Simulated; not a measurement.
**HfO2: monoclinic against polar orthorhombic under pressure**

Which form of HfO2 has the lower enthalpy, and does pressure change the order? Both are relaxed at the same set pressures.

Calculated with an electronic-structure code, PBEsol, PAW files of the set soft_1, cutoff 600 eV, Fermi–Dirac smearing 0.02 eV, k-mesh 6×6×6, no spin polarisation, no spin-orbit coupling.

The runs at 30 GPa are left out: their cell edges leave the smooth trend of the others, as when the structure changes.

The polar orthorhombic cell takes smearing 0.02 eV and a 6×6×6 mesh.

Near zero pressure the monoclinic cell (P2_1/c, 12 atoms) is a = 5.0966 Å, b = 5.1774 Å, c = 5.2711 Å, α = 90.00°, β = 99.62°, γ = 90.00°; the polar orthorhombic cell (Pca2_1, 12 atoms) is a = 5.2286 Å, b = 5.0178 Å, c = 5.0423 Å, α = 90.00°, β = 90.00°, γ = 90.00°.

```csv
P (GPa),"V, monoclinic (Å³)","V, polar orthorhombic (Å³)",ΔE (meV),ΔH = ΔE + PΔV (meV)
−4,35.005,33.702,60.0,92.5
0,34.283,33.073,61.0,61.0
5,33.296,32.364,56.1,27.0
15,31.398,31.097,17.8,−10.3
20,30.565,30.496,−7.3,−16.0
```

Values are for a formula unit, differences are polar orthorhombic less monoclinic, and 1 GPa Å³ = 6.2415 meV. **Question.** Give ΔH at 10 GPa, a row left out above, and the pressure at which the two forms cross, if they do.

Least squares with ΔH = h0 + h1 P + h2 P² gives h0 = 60.2 meV, h1 = −7.43 meV/GPa and h2 = 0.181 meV/GPa². Since dH/dP = V, the slope should equal ΔV: −1.211 Å³ × 6.2415 = −7.56 meV/GPa at 0 GPa. At 10 GPa the fit gives 4.0 meV. The run itself gives 3.4 meV, so the estimate misses by 0.6 meV; the fitted rows themselves lie up to 0.8 meV off the law.

ΔH passes through zero at 11.1 GPa, above which the polar orthorhombic form is lower. This compares two forms alone, at zero temperature, without vibrations or barriers; other forms may lie lower.

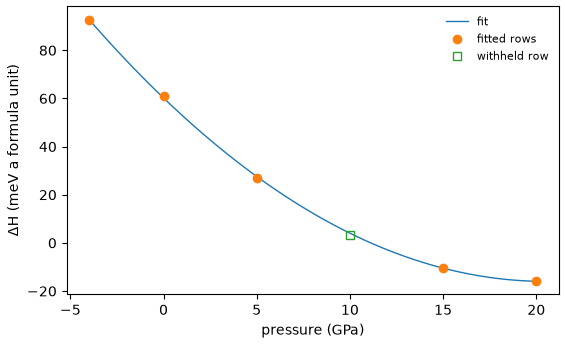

The fitted law, the rows behind it and the withheld row.

Measured cost of this study's runs, whether or not they are used above (PBEsol, HfO2, 12 atoms, k-mesh 6×6×6, cutoff 600 eV), on shared hosts:

| run | hardware | runs | wall time |
| --- | --- | --- | --- |
| cell relaxation and bands | 4 threads of Arm Neoverse V1 | 6 | 2 to 6.3 min each |
| cell relaxation | 4 threads of Arm Neoverse V1 | 1 | 3.6 min |
| cell relaxation | 4 threads of Intel Xeon 6975P-C (Granite Rapids) | 1 | 84 s |
| cell relaxation and bands | 4 threads of Intel Xeon 6975P-C (Granite Rapids) | 3 | 54 s to 2.2 min each |
| cell relaxation and bands | 4 threads of Intel Xeon Platinum 8175M at 2.50GHz (Skylake/Cascade Lake) | 3 | 4.3 to 4.6 min each |

[Logs are printed without paths, hosts, clocks, repeated set-up lines and the standing remarks that a program may print on its own settings, such as how far it seeks lower states.]
